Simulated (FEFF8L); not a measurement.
# EXAFS of CrPbO₃ at the Cr K edge

CrPbO₃ (space group Pm3̄m, No. 221); a = 3.917 Å. The EXAFS of the Cr atoms was computed with FEFF from the structure: scattering paths within 5 Å, amplitude factor 0.9. Left: the oscillations, weighted by k². Right: the size of their Fourier transform over k from 3 to 14.5 1/Å. Ticks at the foot mark the neighbours' distances.

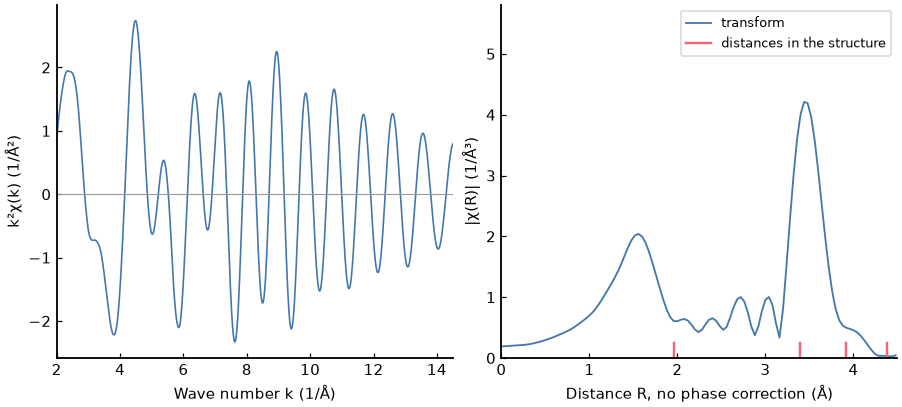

The transform's first clear peak stands at 1.55 Å, 0.41 Å short of the nearest shell (six O at 1.96 Å): without a phase correction peaks appear at too small a distance. Farther out follow eight Pb at 3.39 Å, six Cr at 3.92 Å and 24 O at 4.38 Å. The highest peak lies at 3.46 Å. Thermal motion is put in for 150 K by a Debye model, whose Debye temperature of 410 K is assumed. As all pairs share one Debye temperature, stiff bonds come out too soft and soft ones too stiff. The cell is a computed one, so distances may differ a little from measured ones.

Measured cost: 16 s on 1 thread of Arm Neoverse V2, shared host (FEFF8L, EXAFS paths, CrPbO3, core hole full).
